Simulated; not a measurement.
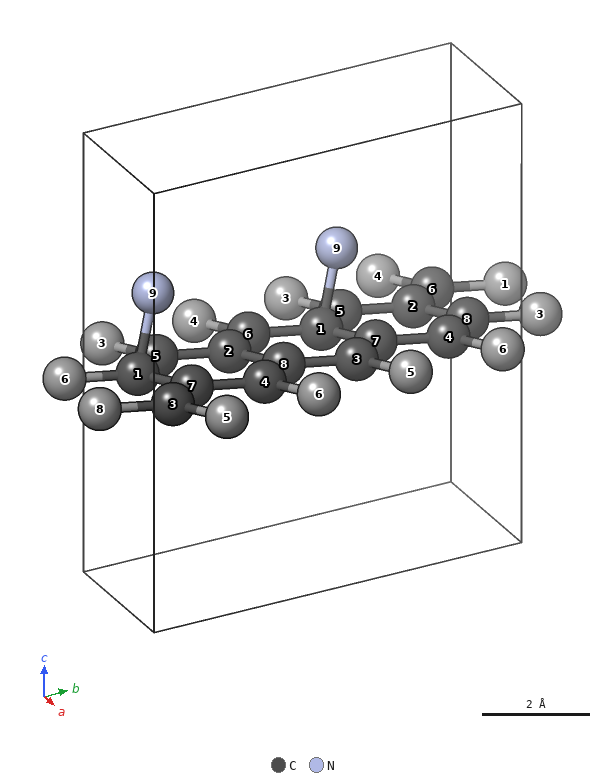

Fig. 1: The input geometry (ball-and-stick view of the 1 × 2 repeat of the cell, with the vacuum cut short, seen slightly off an axis; neighbours outside the cell are drawn fainter; atoms are numbered from 1 in the order of the input).

# Run report: C₈N, geometry relaxation (part 1 of 2)

- system: C₈N (slab, 9 atoms in the cell)
- method: DFT PBE+D3(BJ), scalar-relativistic, plane waves, PAW, PAW set soft_1, spin-polarised

The structure derives from an entry of the Crystallography Open Database. The input holds or restrains some coordinates. Figures and captions count atoms from 1; the log counts them from 0 in places.

## Log
```
Engine: dft, x86_64-unknown-linux-gnu
Pseudopotentials: kind: paw
Pseudopotential: C, paw, valence charge 4, recommended cutoff 420 eV (normal), [file]
Pseudopotential: N, paw, valence charge 5, recommended cutoff 420 eV (normal), [file]
Functional definition: PBE
  parameter kappa = 0.804
  parameter beta = 0.06672455060314922
  exchange = pbe_x(kappa = kappa, mu = beta*pi^2/3)
  correlation = pbe_c(beta = beta)
Crystal: 9 atoms, lattice volume = 326.428 Å³
Basis set: ecut = 420 eV, 6429 PW (Γ), exchange–correlation on 72×72×216 points (8 copies of the dense FFT grid, shifted against one another)
Bands: 29, of which v1, the nominal top of the filled ones, is band 19 counted from 1 (18 counted from 0)
Symmetry: 1 space group operations
k-points: 20 of 36 (time reversal used)
Non-local potential: C, projectors of the file, l = 0: 2, l = 1: 2, l = 2: 1
Non-local potential: N, projectors of the file, l = 0: 2, l = 1: 2, l = 2: 1
PAW form: soft (Blöchl's): semilocal exchange-correlation on the pseudo side does not see the compensation charge
PAW one-centre angular grid: C, 110 points (default); XC on 64 Gauss nodes
PAW one-centre angular grid: N, 110 points (default); XC on 64 Gauss nodes
Initial density: superposition of atomic densities (neutral atoms: chi_scale 0, normalization atom)
Starting moments: Σ|m| = 3 μB on 1 of 9 sites
Initial wavefunctions: pseudopotential atomic-orbital guess
Functional: x = pbe(κ = 0.804, μ = 0.2195149727645171), c = pbe(β = 0.06672455060314922)
SCF iter   1: F=—  HF=-2389.935232 eV  |F-HF|=—  |Δ(HF+E_count)|=         —  Δρ=3.67e-2 (↑3.67e-2 ↓3.50e-2)  dr2=1.14e1  dr2_m=1.10e0  M=1.482 μB ∫|m|=1.944 μB  β_m=0.30  ethr=3.10e-3  p=0.000 e·Å  D=5.84e-7 V/Å  ΔV_dip=-0.00 eV  dr2_dipole=1.09e-2  V_vac-E_F(+/−)=7.75/7.75 eV  ⟨swp⟩=8.9  Hψ=7134  notcnv=0  defer=36
efield: sawtooth ramp at fractional position 0.7862 (placed from the atoms, in the widest stretch of the axis that holds none; the zero of the levels goes with the place), width 0.0400; the density the first Hamiltonian is built on has a dipole p = 0.000 e·Å; the dipole correction subtracts the counter field D = 5.84e-7 V/Å, which shifts the + side's vacuum level by -0.00 eV against the − side's; the planar-averaged density in the ramp window peaks in size at 1.3e-6 e/Å³
preconditioner: auto → LDOS  [metal: Δε(μ)=0.029 eV  Ē_g=15.820 eV  σ=0.100 eV  W_gap=0.16  n_scr=38 (ndim 8)  ℏωp=12.5 eV  f_vac=0.691  D(μ)=1.87/eV (n_scr^D=4)]
spin=Collinear: LDOS preconditioning applied to the charge; magnetization (m = ρ↑ − ρ↓) channel mixes plain (no charge-response kernel on spin).
SCF iter   2: F=—  HF=-2387.777368 eV  |F-HF|=—  |Δ(HF+E_count)|=    2.16e0  Δρ=2.57e-2 (↑2.57e-2 ↓2.49e-2)  dr2=4.77e0  dr2_m=7.46e-1  M=1.289 μB ∫|m|=1.838 μB  β_m=0.30  ethr=3.10e-3  p=-0.061 e·Å  D=-3.37e-2 V/Å  ΔV_dip=0.52 eV  dr2_dipole=2.41e-3  V_vac-E_F(+/−)=7.01/6.49 eV  ⟨swp⟩=2.1  Hψ=2346  notcnv=0  defer=221  κ⁻¹=1.0e0(r=1)
SCF iter   3: F=—  HF=-2386.264218 eV  |F-HF|=—  |Δ(HF+E_count)|=    1.51e0  Δρ=1.43e-2 (↑1.41e-2 ↓1.43e-2)  dr2=8.97e-2  dr2_m=5.61e-1  M=1.065 μB ∫|m|=1.678 μB  β_m=0.30  ethr=3.10e-3  p=-0.175 e·Å  D=-9.70e-2 V/Å  ΔV_dip=1.50 eV  dr2_dipole=1.63e-5  V_vac-E_F(+/−)=5.71/4.21 eV  ⟨swp⟩=5.3  Hψ=3277  notcnv=0  defer=183  κ⁻¹=4.1e-3(r=2)
SCF iter   4: F=—  HF=-2386.506326 eV  |F-HF|=—  |Δ(HF+E_count)|=   2.42e-1  Δρ=1.14e-2 (↑1.07e-2 ↓1.14e-2)  dr2=2.80e-2  dr2_m=3.53e-1  M=1.017 μB ∫|m|=1.619 μB  β_m=0.30  ethr=2.42e-4  p=-0.181 e·Å  D=-1.00e-1 V/Å  ΔV_dip=1.55 eV  dr2_dipole=9.44e-4  V_vac-E_F(+/−)=5.67/4.11 eV  ⟨swp⟩=2.9  Hψ=2244  notcnv=0  defer=161  κ⁻¹=1.8e-3(r=3)
SCF iter   5: F=—  HF=-2386.646163 eV  |F-HF|=—  |Δ(HF+E_count)|=   1.40e-1  Δρ=8.94e-3 (↑8.21e-3 ↓8.94e-3)  dr2=1.71e-2  dr2_m=2.16e-1  M=1.002 μB ∫|m|=1.580 μB  β_m=0.30  ethr=7.57e-5  p=-0.183 e·Å  D=-1.02e-1 V/Å  ΔV_dip=1.57 eV  dr2_dipole=1.21e-3  V_vac-E_F(+/−)=5.73/4.16 eV  ⟨swp⟩=2.4  Hψ=1838  notcnv=0  defer=161  κ⁻¹=1.1e-4(r=4)
SCF iter   6: F=—  HF=-2386.727213 eV  |F-HF|=—  |Δ(HF+E_count)|=   8.10e-2  Δρ=6.62e-3 (↑6.60e-3 ↓6.62e-3)  dr2=7.18e-4  dr2_m=1.31e-1  M=1.000 μB ∫|m|=1.556 μB  β_m=0.30  ethr=4.61e-5  p=-0.199 e·Å  D=-1.10e-1 V/Å  ΔV_dip=1.71 eV  dr2_dipole=4.12e-6  V_vac-E_F(+/−)=5.78/4.07 eV  ⟨swp⟩=3.1  Hψ=2021  notcnv=0  defer=168  κ⁻¹=3.0e-5(r=5)
SCF iter   7: F=—  HF=-2386.768119 eV  |F-HF|=—  |Δ(HF+E_count)|=   4.09e-2  Δρ=5.38e-3 (↑5.08e-3 ↓5.38e-3)  dr2=1.87e-3  dr2_m=8.16e-2  M=1.000 μB ∫|m|=1.531 μB  β_m=1.20  ethr=1.94e-6  p=-0.197 e·Å  D=-1.09e-1 V/Å  ΔV_dip=1.69 eV  dr2_dipole=1.55e-4  V_vac-E_F(+/−)=5.83/4.14 eV  ⟨swp⟩=2.9  Hψ=2095  notcnv=0  defer=168
Mixer restart at iter 7: flushing history
spin-set hold released at iteration 7 (site moments contracting): the magnetisation degrees of freedom join the quasi-Newton model from the next iteration; the mixer history was flushed
SCF iter   8: F=—  HF=-2386.822301 eV  |F-HF|=—  |Δ(HF+E_count)|=   5.42e-2  Δρ=1.51e-3 (↑7.07e-4 ↓1.51e-3)  dr2=1.18e-2  dr2_m=2.80e-3  M=1.000 μB ∫|m|=1.471 μB  β_m=0.33  ethr=1.94e-6  p=-0.198 e·Å  D=-1.10e-1 V/Å  ΔV_dip=1.70 eV  dr2_dipole=1.01e-3  V_vac-E_F(+/−)=5.95/4.24 eV  ⟨swp⟩=3.1  Hψ=2627  notcnv=0  defer=168
density mixer auto → msr1: a metal under ldos (density of states about μ 0.52 of a free-electron gas's, 38 screened modes)
SCF iter   9: F=—  HF=-2386.828393 eV  |F-HF|=—  |Δ(HF+E_count)|=   6.09e-3  Δρ=1.17e-3 (↑6.54e-4 ↓1.17e-3)  dr2=5.45e-3  dr2_m=2.02e-3  M=1.000 μB ∫|m|=1.465 μB  β_m=0.67  ethr=1.94e-6  p=-0.202 e·Å  D=-1.12e-1 V/Å  ΔV_dip=1.74 eV  dr2_dipole=4.05e-4  V_vac-E_F(+/−)=5.96/4.23 eV  ⟨swp⟩=2.0  Hψ=1941  notcnv=0  defer=168
SCF iter  10: F=—  HF=-2386.835960 eV  |F-HF|=—  |Δ(HF+E_count)|=   7.57e-3  Δρ=1.95e-4 (↑1.45e-4 ↓1.95e-4)  dr2=1.85e-4  dr2_m=6.44e-5  M=0.999 μB ∫|m|=1.440 μB  β_m=0.68  ethr=1.94e-6  p=-0.208 e·Å  D=-1.15e-1 V/Å  ΔV_dip=1.78 eV  dr2_dipole=1.74e-5  V_vac-E_F(+/−)=6.01/4.23 eV  ⟨swp⟩=3.3  Hψ=2159  notcnv=0  defer=172
SCF iter  11: F=—  HF=-2386.836062 eV  |F-HF|=—  |Δ(HF+E_count)|=   1.01e-4  Δρ=9.34e-5 (↑9.34e-5 ↓6.13e-5)  dr2=1.67e-5  dr2_m=1.56e-5  M=0.999 μB ∫|m|=1.438 μB  β_m=0.76  ethr=4.99e-7  p=-0.209 e·Å  D=-1.16e-1 V/Å  ΔV_dip=1.80 eV  dr2_dipole=7.47e-7  V_vac-E_F(+/−)=6.02/4.22 eV  ⟨swp⟩=2.0  Hψ=1736  notcnv=0  defer=176
SCF iter  12: F=—  HF=-2386.836110 eV  |F-HF|=—  |Δ(HF+E_count)|=   4.78e-5  Δρ=3.34e-5 (↑2.61e-5 ↓3.34e-5)  dr2=2.55e-6  dr2_m=2.25e-6  M=0.999 μB ∫|m|=1.436 μB  β_m=0.80  ethr=4.22e-8  p=-0.209 e·Å  D=-1.16e-1 V/Å  ΔV_dip=1.80 eV  dr2_dipole=1.10e-8  V_vac-E_F(+/−)=6.02/4.22 eV  ⟨swp⟩=19.9  Hψ=8780  notcnv=0
SCF iter  13: F=—  HF=-2386.836114 eV  |F-HF|=—  |Δ(HF+E_count)|=   4.38e-6  Δρ=1.28e-5 (↑1.23e-5 ↓1.28e-5)  dr2=5.16e-7  dr2_m=3.95e-7  M=0.999 μB ∫|m|=1.435 μB  β_m=0.84  ethr=6.88e-9  p=-0.209 e·Å  D=-1.16e-1 V/Å  ΔV_dip=1.80 eV  dr2_dipole=1.46e-8  V_vac-E_F(+/−)=6.02/4.22 eV  ⟨swp⟩=10.2  Hψ=5581  notcnv=0
SCF iter  14: F=-2386.836115 eV  HF=-2386.836114 eV  |F-HF|=1.20e-7  |Δ(HF+E_count)|=   6.12e-7  Δρ=5.70e-6 (↑5.70e-6 ↓5.65e-6)  dr2=7.61e-8  dr2_m=8.55e-8  M=0.999 μB ∫|m|=1.435 μB  ethr=1.39e-9  p=-0.209 e·Å  D=-1.16e-1 V/Å  ΔV_dip=1.80 eV  dr2_dipole=4.57e-9  V_vac-E_F(+/−)=6.02/4.22 eV  ⟨swp⟩=7.2  Hψ=4607  notcnv=0
SCF 1 converged in 14 iterations: F = -2386.836115 eV  dr2 = 7.61e-8
  greatest PAW one-centre occupation: 0.854 electrons in one spin orbital (limit 2), on the N atom at site 8 (counted from 0), in its partial waves of l = 0
relax step   1: F+E_penalty+E_count = -2386.83611461 eV  Δ(F+E_penalty+E_count) = +0.000e0 eV  max|allowed force component| = 3.600e-1 eV/Å  Δτ_max = 0.0000 Å  (14 SCF iters, dr2 threshold 1.56e-5 eV, accepted)
Initial density: handed on by an earlier stage of this run
Starting moments: Σ|m| = 3 μB on 1 of 9 sites; this step starts from the density that it was given
Initial wavefunctions: those handed on with the density
iter 1 solved again at ethr=2.13e-6 eV; its pass at ethr=3.10e-3 eV (dr2=7.89e-4 eV) is discarded
SCF iter   1: F=—  HF=-2386.837947 eV  |F-HF|=—  |Δ(HF+E_count)|=         —  Δρ=4.46e-4 (↑3.97e-4 ↓4.46e-4)  dr2=7.79e-4  dr2_m=3.40e-4  M=0.998 μB ∫|m|=1.429 μB  β_m=1.20  ethr=2.13e-6  p=-0.209 e·Å  D=-1.16e-1 V/Å  ΔV_dip=1.80 eV  dr2_dipole=1.98e-5  V_vac-E_F(+/−)=6.03/4.23 eV  ⟨swp⟩=2.3  Hψ=3680  notcnv=0  defer=62
efield: sawtooth ramp at fractional position 0.7862 (handed on by an earlier solve), width 0.0400; the density the first Hamiltonian is built on has a dipole p = -0.209 e·Å; the dipole correction subtracts the counter field D = -1.16e-1 V/Å, which shifts the + side's vacuum level by +1.80 eV against the − side's; the planar-averaged density in the ramp window peaks in size at 1.1e-6 e/Å³
preconditioner: auto → LDOS  [metal: Δε(μ)=0.072 eV  Ē_g=14.375 eV  σ=0.100 eV  W_gap=0.36  n_scr=38 (ndim 8)  ℏωp=12.5 eV  f_vac=0.717  D(μ)=0.97/eV (n_scr^D=2)]
spin=Collinear: LDOS preconditioning applied to the charge; magnetization (m = ρ↑ − ρ↓) channel mixes plain (no charge-response kernel on spin).
SCF iter   2: F=—  HF=-2386.838287 eV  |F-HF|=—  |Δ(HF+E_count)|=   3.40e-4  Δρ=2.06e-4 (↑1.54e-4 ↓2.06e-4)  dr2=3.82e-4  dr2_m=7.21e-6  M=0.998 μB ∫|m|=1.427 μB  β_m=0.31  ethr=2.11e-6  p=-0.209 e·Å  D=-1.16e-1 V/Å  ΔV_dip=1.80 eV  dr2_dipole=1.11e-5  V_vac-E_F(+/−)=6.03/4.23 eV  ⟨swp⟩=2.2  Hψ=1500  notcnv=0  defer=62
density mixer auto → msr1: a metal under ldos (density of states about μ 0.54 of a free-electron gas's, 38 screened modes)
SCF iter   3: F=—  HF=-2386.838228 eV  |F-HF|=—  |Δ(HF+E_count)|=   5.89e-5  Δρ=1.38e-4 (↑1.14e-4 ↓1.38e-4)  dr2=1.24e-4  dr2_m=1.56e-5  M=0.998 μB ∫|m|=1.427 μB  β_m=0.60  ethr=1.03e-6  p=-0.209 e·Å  D=-1.16e-1 V/Å  ΔV_dip=1.80 eV  dr2_dipole=3.49e-6  V_vac-E_F(+/−)=6.02/4.23 eV  ⟨swp⟩=1.2  Hψ=961  notcnv=0  defer=62
iter 4 did not close the SCF: its close was put off for a magnetic moment that had not settled (scf_convergence_deferred on its scf_iter line)
SCF iter   4: F=-2386.838258 eV  HF=-2386.838250 eV  |F-HF|=7.98e-6  |Δ(HF+E_count)|=   2.17e-5  Δρ=1.87e-5 (↑1.87e-5 ↓1.59e-5)  dr2=7.99e-7  dr2_m=5.05e-7  M=0.998 μB ∫|m|=1.427 μB  β_m=0.67  ethr=2.19e-8  p=-0.209 e·Å  D=-1.16e-1 V/Å  ΔV_dip=1.79 eV  dr2_dipole=9.26e-11  V_vac-E_F(+/−)=6.02/4.23 eV  ⟨swp⟩=11.7  Hψ=6883  notcnv=0
iter 5 did not close the SCF: its close was put off for a magnetic moment that had not settled (scf_convergence_deferred on its scf_iter line)
SCF iter   5: F=-2386.838259 eV  HF=-2386.838257 eV  |F-HF|=1.42e-6  |Δ(HF+E_count)|=   6.95e-6  Δρ=8.95e-6 (↑8.49e-6 ↓8.95e-6)  dr2=2.23e-7  dr2_m=1.69e-7  M=0.998 μB ∫|m|=1.427 μB  β_m=0.74  ethr=2.16e-9  p=-0.209 e·Å  D=-1.16e-1 V/Å  ΔV_dip=1.79 eV  dr2_dipole=6.61e-9  V_vac-E_F(+/−)=6.02/4.23 eV  ⟨swp⟩=8.9  Hψ=5434  notcnv=0
iter 6 did not close the SCF: its close was put off until two iterations running show no level that it waits for move by more than its bar (scf_convergence_deferred on its scf_iter line)
SCF iter   6: F=-2386.838259 eV  HF=-2386.838259 eV  |F-HF|=4.81e-8  |Δ(HF+E_count)|=   1.55e-6  Δρ=4.72e-6 (↑3.42e-6 ↓4.72e-6)  dr2=5.72e-8  dr2_m=4.16e-8  M=0.998 μB ∫|m|=1.427 μB  β_m=0.81  ethr=6.02e-10  p=-0.209 e·Å  D=-1.16e-1 V/Å  ΔV_dip=1.79 eV  dr2_dipole=1.91e-9  V_vac-E_F(+/−)=6.02/4.23 eV  ⟨swp⟩=6.7  Hψ=4892  notcnv=0
SCF iter   7: F=-2386.838259 eV  HF=-2386.838259 eV  |F-HF|=5.92e-8  |Δ(HF+E_count)|=   4.23e-8  Δρ=1.71e-6 (↑1.58e-6 ↓1.71e-6)  dr2=1.40e-8  dr2_m=5.86e-9  M=0.998 μB ∫|m|=1.427 μB  ethr=1.55e-10  p=-0.209 e·Å  D=-1.16e-1 V/Å  ΔV_dip=1.79 eV  dr2_dipole=2.18e-10  V_vac-E_F(+/−)=6.02/4.23 eV  ⟨swp⟩=3.0  Hψ=4162  notcnv=0
SCF 2 converged in 7 iterations: F = -2386.838259 eV  dr2 = 1.40e-8
relax step   2: F+E_penalty+E_count = -2386.83825875 eV  Δ(F+E_penalty+E_count) = -2.144e-3 eV  max|allowed force component| = 2.660e-1 eV/Å  Δτ_max = 0.0068 Å  (7 SCF iters, dr2 threshold 8.10e-6 eV, accepted)
SCF iter   1: F=—  HF=-2386.838320 eV  |F-HF|=—  |Δ(HF+E_count)|=         —  Δρ=1.27e-3 (↑1.10e-3 ↓1.27e-3)  dr2=6.39e-3  dr2_m=2.64e-3  M=0.996 μB ∫|m|=1.411 μB  β_m=1.20  ethr=1.65e-4  p=-0.209 e·Å  D=-1.16e-1 V/Å  ΔV_dip=1.79 eV  dr2_dipole=1.55e-4  V_vac-E_F(+/−)=6.05/4.26 eV  ⟨swp⟩=2.3  Hψ=2683  notcnv=0  defer=205
efield: sawtooth ramp at fractional position 0.7862 (handed on by an earlier solve), width 0.0400; the density the first Hamiltonian is built on has a dipole p = -0.209 e·Å; the dipole correction subtracts the counter field D = -1.16e-1 V/Å, which shifts the + side's vacuum level by +1.79 eV against the − side's; the planar-averaged density in the ramp window peaks in size at 1.0e-6 e/Å³
preconditioner: auto → LDOS  [metal: Δε(μ)=0.069 eV  Ē_g=14.410 eV  σ=0.100 eV  W_gap=0.36  n_scr=38 (ndim 8)  ℏωp=12.5 eV  f_vac=0.718  D(μ)=0.98/eV (n_scr^D=2)]
spin=Collinear: LDOS preconditioning applied to the charge; magnetization (m = ρ↑ − ρ↓) channel mixes plain (no charge-response kernel on spin).
SCF iter   2: F=—  HF=-2386.840991 eV  |F-HF|=—  |Δ(HF+E_count)|=   2.67e-3  Δρ=5.91e-4 (↑4.37e-4 ↓5.91e-4)  dr2=3.15e-3  dr2_m=5.90e-5  M=0.995 μB ∫|m|=1.406 μB  β_m=0.31  ethr=1.73e-5  p=-0.209 e·Å  D=-1.16e-1 V/Å  ΔV_dip=1.79 eV  dr2_dipole=9.22e-5  V_vac-E_F(+/−)=6.05/4.26 eV  ⟨swp⟩=2.1  Hψ=1956  notcnv=0  defer=210
density mixer auto → msr1: a metal under ldos (density of states about μ 0.54 of a free-electron gas's, 38 screened modes)
SCF iter   3: F=—  HF=-2386.840519 eV  |F-HF|=—  |Δ(HF+E_count)|=   4.72e-4  Δρ=3.91e-4 (↑3.28e-4 ↓3.91e-4)  dr2=1.00e-3  dr2_m=1.33e-4  M=0.994 μB ∫|m|=1.405 μB  β_m=0.61  ethr=8.50e-6  p=-0.209 e·Å  D=-1.16e-1 V/Å  ΔV_dip=1.79 eV  dr2_dipole=2.90e-5  V_vac-E_F(+/−)=6.04/4.25 eV  ⟨swp⟩=1.2  Hψ=957  notcnv=0  defer=210
SCF iter   4: F=—  HF=-2386.840643 eV  |F-HF|=—  |Δ(HF+E_count)|=   1.24e-4  Δρ=5.01e-5 (↑5.01e-5 ↓4.19e-5)  dr2=3.53e-6  dr2_m=4.02e-6  M=0.994 μB ∫|m|=1.406 μB  β_m=0.72  ethr=2.71e-6  p=-0.208 e·Å  D=-1.16e-1 V/Å  ΔV_dip=1.79 eV  dr2_dipole=1.65e-8  V_vac-E_F(+/−)=6.03/4.24 eV  ⟨swp⟩=2.3  Hψ=1318  notcnv=0  defer=210
iter 5 did not close the SCF: its close was put off for a magnetic moment that had not settled (scf_convergence_deferred on its scf_iter line)
SCF iter   5: F=-2386.840685 eV  HF=-2386.840681 eV  |F-HF|=3.11e-6  |Δ(HF+E_count)|=   3.86e-5  Δρ=2.28e-5 (↑1.59e-5 ↓2.28e-5)  dr2=9.24e-7  dr2_m=9.58e-7  M=0.994 μB ∫|m|=1.405 μB  β_m=0.81  ethr=9.53e-9  p=-0.208 e·Å  D=-1.16e-1 V/Å  ΔV_dip=1.79 eV  dr2_dipole=7.17e-8  V_vac-E_F(+/−)=6.03/4.24 eV  ⟨swp⟩=13.9  Hψ=7305  notcnv=0
iter 6 did not close the SCF: its close was put off for a magnetic moment that had not settled (scf_convergence_deferred on its scf_iter line)
SCF iter   6: F=-2386.840685 eV  HF=-2386.840685 eV  |F-HF|=3.09e-7  |Δ(HF+E_count)|=   3.71e-6  Δρ=8.83e-6 (↑7.42e-6 ↓8.83e-6)  dr2=2.69e-7  dr2_m=1.59e-7  M=0.994 μB ∫|m|=1.405 μB  β_m=0.88  ethr=2.50e-9  p=-0.208 e·Å  D=-1.15e-1 V/Å  ΔV_dip=1.79 eV  dr2_dipole=4.54e-9  V_vac-E_F(+/−)=6.03/4.24 eV  ⟨swp⟩=8.2  Hψ=5466  notcnv=0
iter 7 did not close the SCF: its close was put off until two iterations running show no level that it waits for move by more than its bar (scf_convergence_deferred on its scf_iter line)
SCF iter   7: F=-2386.840686 eV  HF=-2386.840686 eV  |F-HF|=1.54e-7  |Δ(HF+E_count)|=   3.70e-7  Δρ=3.42e-6 (↑3.42e-6 ↓3.37e-6)  dr2=1.03e-7  dr2_m=1.89e-8  M=0.994 μB ∫|m|=1.404 μB  β_m=0.83  ethr=7.27e-10  p=-0.208 e·Å  D=-1.15e-1 V/Å  ΔV_dip=1.79 eV  dr2_dipole=1.34e-9  V_vac-E_F(+/−)=6.03/4.24 eV  ⟨swp⟩=5.0  Hψ=4438  notcnv=0
SCF iter   8: F=-2386.840686 eV  HF=-2386.840686 eV  |F-HF|=7.34e-8  |Δ(HF+E_count)|=   1.54e-7  Δρ=1.74e-6 (↑1.45e-6 ↓1.74e-6)  dr2=1.40e-8  dr2_m=5.34e-9  M=0.994 μB ∫|m|=1.404 μB  ethr=2.79e-10  p=-0.208 e·Å  D=-1.15e-1 V/Å  ΔV_dip=1.79 eV  dr2_dipole=1.28e-10  V_vac-E_F(+/−)=6.03/4.24 eV  ⟨swp⟩=5.2  Hψ=4476  notcnv=0
SCF 3 converged in 8 iterations: F = -2386.840686 eV  dr2 = 1.40e-8
  greatest PAW one-centre occupation: 0.853 electrons in one spin orbital (limit 2), on the N atom at site 8 (counted from 0), in its partial waves of l = 0
relax step   3: F+E_penalty+E_count = -2386.84068574 eV  Δ(F+E_penalty+E_count) = -2.427e-3 eV  max|allowed force component| = 1.755e-2 eV/Å  Δτ_max = 0.0191 Å  (8 SCF iters, dr2 threshold 4.42e-6 eV, accepted)
iter 1 solved again at ethr=3.78e-11 eV; its pass at ethr=3.10e-3 eV (dr2=1.40e-8 eV) is discarded
SCF iter   1: F=—  HF=-2386.840686 eV  |F-HF|=—  |Δ(HF+E_count)|=         —  Δρ=1.74e-6 (↑1.45e-6 ↓1.74e-6)  dr2=1.43e-8  dr2_m=5.34e-9  M=0.994 μB ∫|m|=1.404 μB  β_m=1.20  ethr=3.78e-11  p=-0.208 e·Å  D=-1.15e-1 V/Å  ΔV_dip=1.79 eV  dr2_dipole=1.32e-10  V_vac-E_F(+/−)=6.03/4.24 eV  ⟨swp⟩=1.0  Hψ=3280  notcnv=0
efield: sawtooth ramp at fractional position 0.7862 (handed on by an earlier solve), width 0.0400; the density the first Hamiltonian is built on has a dipole p = -0.208 e·Å; the dipole correction subtracts the counter field D = -1.15e-1 V/Å, which shifts the + side's vacuum level by +1.79 eV against the − side's; the planar-averaged density in the ramp window peaks in size at 9.9e-7 e/Å³
preconditioner: auto → LDOS  [metal: Δε(μ)=0.075 eV  Ē_g=14.405 eV  σ=0.100 eV  W_gap=0.38  n_scr=38 (ndim 8)  ℏωp=12.5 eV  f_vac=0.718  D(μ)=1.01/eV (n_scr^D=2)]
spin=Collinear: LDOS preconditioning applied to the charge; magnetization (m = ρ↑ − ρ↓) channel mixes plain (no charge-response kernel on spin).
SCF iter   2: F=-2386.840686 eV  HF=-2386.840686 eV  |F-HF|=4.81e-8  |Δ(HF+E_count)|=   3.68e-8  Δρ=7.72e-7 (↑6.74e-7 ↓7.72e-7)  dr2=2.19e-9  dr2_m=1.15e-9  M=0.994 μB ∫|m|=1.404 μB  ethr=3.78e-11  p=-0.208 e·Å  D=-1.15e-1 V/Å  ΔV_dip=1.79 eV  dr2_dipole=6.56e-11  V_vac-E_F(+/−)=6.03/4.24 eV  ⟨swp⟩=5.9  Hψ=4078  notcnv=0
SCF 4 converged in 2 iterations: F = -2386.840686 eV  dr2 = 2.19e-9
relax step   4: F+E_penalty+E_count = -2386.84068575 eV  Δ(F+E_penalty+E_count) = -1.155e-8 eV  max|allowed force component| = 1.752e-2 eV/Å  Δτ_max = 0.0000 Å  (2 SCF iters, accepted)
```

The PBE+D3(BJ) relaxation behind this (9 atoms in its input) took 2.7 min of wall time on one thread of Intel Xeon Platinum 8259CL (Skylake/Cascade Lake), with a peak memory of 0.7 GiB. The command was `dft run input.yaml --threads 1 --pin off --max-ram 3072MiB --backend cpu --events-out ev --progress --plain --runs-dir out`. The host was shared with other jobs. The program was a development build.
